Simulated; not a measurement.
## Single-point calculation, with input and output: AlN

System: AlN (I-4m2, 2 atoms in the cell).
Method: DFT, PBE, plane waves, PAW, no spin polarisation.

The structure derives from a Materials Project entry. Some settings of this run were made unusual or wrong on purpose. Figures and captions count atoms from 1; the log counts them from 0 in places.

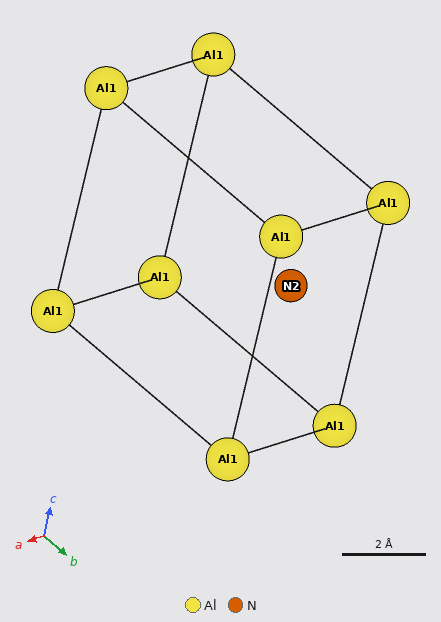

*The structure as given in the input (ball-and-stick view of the reduced cell, seen slightly off an axis; atoms are numbered from 1 in the order of the input). An atom can appear more than once, as a periodic image.*

Input file:
```yaml
crystal:
  lattice:
    - [0.0, 4.09799066, 4.16039661]
    - [4.09799066, 0.0, 4.16039661]
    - [4.09799066, 4.09799066, 0.0]
  atoms:
    - { symbol: Al, position: [0.0, 0.0, 0.0] }
    - { symbol: "N", position: [0.75, 0.75, 0.75] }
basis:
  ecutwfc: 420
kpoints:
  mp_grid: { grid: [10, 10, 10] }
hamiltonian:
  xc: pbe
scf:
  occupations: { method: gaussian, width: 0.05 }
  max_iter: 100
output:
  forces: true
  eigenvalues: true
  stress: true
```

Hardware: 2 threads of Intel Xeon (Sapphire Rapids), 32 GiB of memory available, shared host.

Run as:
```bash
dft run input.yaml --threads 2 --pin off --max-ram 5120MiB --backend cpu --events-out ev --progress --plain --runs-dir out
```

What the program printed:
```
Engine: dft, x86_64-unknown-linux-gnu
Pseudopotentials: kind: paw
Pseudopotential: Al, paw, valence charge 3, recommended cutoff 420 eV (normal), Al.paw
Pseudopotential: N, paw, valence charge 5, recommended cutoff 420 eV (normal), N.paw
Functional definition: PBE
  parameter kappa = 0.804
  parameter beta = 0.06672455060314922
  exchange = pbe_x(kappa = kappa, mu = beta*pi^2/3)
  correlation = pbe_c(beta = beta)
Crystal: 2 atoms, lattice volume = 139.735 Å³
Basis set: ecut = 420 eV, 2733 PW (Γ), exchange–correlation on 80×80×80 points (8 copies of the dense FFT grid, shifted against one another)
Bands: 8, of which v1, the nominal top of the filled ones, is band 4 counted from 1 (3 counted from 0)
Symmetry: 8 space group operations
Space group: I-4m2 (ITA 119), of the structure as read, at distance tolerance 5.2e-5 Å
k-points: 102 of 1000 (time reversal used)
Non-local potential: Al, projectors of the file, l = 0: 2, l = 1: 2, l = 2: 1
Non-local potential: N, projectors of the file, l = 0: 2, l = 1: 2, l = 2: 1
PAW form: soft (Blöchl's): semilocal exchange-correlation on the pseudo side does not see the compensation charge
PAW one-centre angular grid: Al, 110 points (default); XC on 64 Gauss nodes
PAW one-centre angular grid: N, 110 points (default); XC on 64 Gauss nodes
Initial density: superposition of atomic densities (neutral atoms: chi_scale 0, normalization atom), corrected by the library's trained network
Initial wavefunctions: pseudopotential atomic-orbital guess
Functional: x = pbe(κ = 0.804, μ = 0.2195149727645171), c = pbe(β = 0.06672455060314922)
SCF iter   1: F=—  HF=-913.260183 eV  |F-HF|=—  |Δ(HF+E_count)|=         —  Δρ=4.22e-3  dr2=5.12e-2  ethr=1.77e-3  ⟨swp⟩=6.3  Hψ=6815  notcnv=0
preconditioner: auto → LDOS  [metal: Δε(μ)=0.007 eV  Ē_g=3.190 eV  σ=0.050 eV  W_gap=0.08  n_scr=14 (ndim 8)  ℏωp=7.7 eV  f_vac=0.267  D(μ)=4.54/eV (n_scr^D=26)  β→1.0]
SCF iter   2: F=—  HF=-913.257679 eV  |F-HF|=—  |Δ(HF+E_count)|=   2.50e-3  Δρ=1.08e-3  dr2=9.19e-4  ethr=6.40e-4  ⟨swp⟩=2.0  Hψ=2004  notcnv=0
SCF iter   3: F=—  HF=-913.258931 eV  |F-HF|=—  |Δ(HF+E_count)|=   1.25e-3  Δρ=1.56e-3  dr2=1.21e-3  ethr=1.15e-5  ⟨swp⟩=2.0  Hψ=1501  notcnv=0
SCF iter   4: F=—  HF=-913.258838 eV  |F-HF|=—  |Δ(HF+E_count)|=   9.28e-5  Δρ=6.36e-4  dr2=2.09e-4  ethr=1.15e-5  ⟨swp⟩=1.0  Hψ=816  notcnv=0
SCF iter   5: F=—  HF=-913.258827 eV  |F-HF|=—  |Δ(HF+E_count)|=   1.04e-5  Δρ=1.01e-4  dr2=6.83e-6  ethr=2.61e-6  ⟨swp⟩=1.0  Hψ=816  notcnv=0
SCF iter   6: F=—  HF=-913.258831 eV  |F-HF|=—  |Δ(HF+E_count)|=   3.68e-6  Δρ=1.22e-5  dr2=1.57e-7  ethr=8.53e-8  ⟨swp⟩=1.0  Hψ=816  notcnv=0
SCF iter   7: F=-913.258831 eV  HF=-913.258831 eV  |F-HF|=8.45e-10  |Δ(HF+E_count)|=   8.95e-9  Δρ=1.28e-6  dr2=2.41e-9  ethr=1.25e-9  ⟨swp⟩=4.3  Hψ=2686  notcnv=0
SCF 1 converged in 7 iterations: F = -913.258831 eV  dr2 = 2.41e-9
  greatest PAW one-centre occupation: 0.839 electrons in one spin orbital (limit 2), on the N atom at site 1 (counted from 0), in its partial waves of l = 0
```

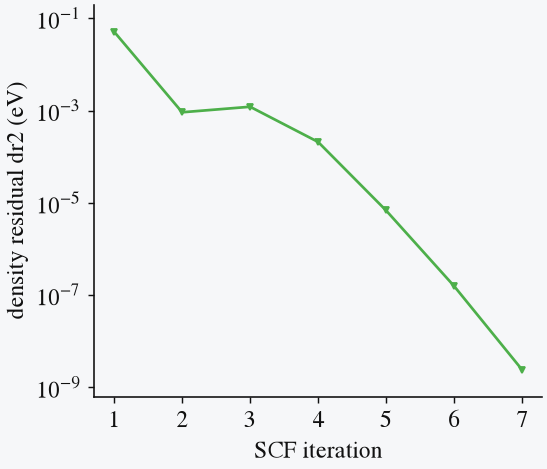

*Convergence of the self-consistent field: density residual dr2 against the SCF iteration.*

The residual falls almost steadily, with no more than small rises.

```
SCF converged after 7 iterations
Free energy (F): -913.258831 eV
Harris-Foulkes:  -913.258831 eV  (|F-HF|=8.45e-10)
Internal energy: -913.253006 eV  (E = F + TS)
E sigma→0 (E₀):  -913.255918 eV
Entropy (-TS):   -0.005826 eV (-2.913 meV/atom)
Fermi energy:    -2.686313 eV
--- Per-component energies (eV) ---
  E_band       = -51.158013
  E_kinetic    = 130.720345
  E_local      = -398.447681  (includes V_loc(G=0)·N_el)
  E_nonlocal   = 58.962520
  E_hartree    = 134.392371
  E_xc         = -89.454758
  E_vxc        = -91.045698  (∫ρ·V_xc dr)
  E_paw        = -592.142708  (= ΣΔE_a)
  E_vpaw       = -20.131405  (= ΣTr[D̂ρ^β])
  E_aug_tail   = 0.000077  (compensation charges beyond the density's cutoff)
  E_ewald      = -157.283172
  E_smearing   = -0.005826  (= −TS)
  E_closure    = -0.000000  (closes the sum)
  Σ components = -913.258831   (vs F -913.258831, Δ=0.00e0)
--- Forces (eV/Å), atoms counted from 1 ---
  atom   1  Al     0.00000000    -0.00000000    -0.00000000
  atom   2  N     -0.00000000     0.00000000     0.00000000
  max |Σ_I F_I| component: 1.91e-17 eV/Å
--- Stress (GPa, compression-positive) ---
       -3.652338       0.000000       0.000000
       -0.000000      -3.652338       0.000000
       -0.000000       0.000000      -3.774436
  P = ⅓ Tr σ = -3.6930 GPa (-36.930 kbar)
--- Band table (eV; the first three rows and the last of 102) ---
  k-point 0: bands = ["-13.8620", "-6.0345", "-2.6943", "-2.6864", "-2.6864", "-0.0238", "-0.0238", "-0.0105"]
  k-point 1: bands = ["-13.8610", "-6.0343", "-2.7006", "-2.6940", "-2.6844", "-0.1214", "-0.0151", "-0.0070"]
  k-point 2: bands = ["-13.8584", "-6.0333", "-2.7211", "-2.7136", "-2.6816", "-0.3221", "0.0065", "0.0106"]
  k-point 101: bands = ["-13.8484", "-6.0328", "-2.8886", "-2.8886", "-2.4048", "-0.9271", "0.1244", "0.1244"]
```

Outcome:

| quantity | value |
| --- | --- |
| outcome | converged |
| space group (tolerance 0.01 Å) | I-4m2 (119) |
| electrons treated | 8 |
| free energy | −913.2588 eV |
| Fermi energy | −2.686 eV |
| gap on the k-point mesh | none (metallic) |
| pressure | −3.69 GPa |
| largest force (length of the vector) | under 0.001 eV/Å |
| wall time | 3.3 s (CPU time 6.4 s) |
| peak memory | 0.55 GiB |

Diagnosis:

A setting was made wrong on purpose: a lattice typed in bohr (`crystal.lattice`). Numbers in bohr are read as ångström, so the cell is 1.89 times too large and the atoms hardly bond. The program still converged, but the numbers can't be taken as results for the intended system.
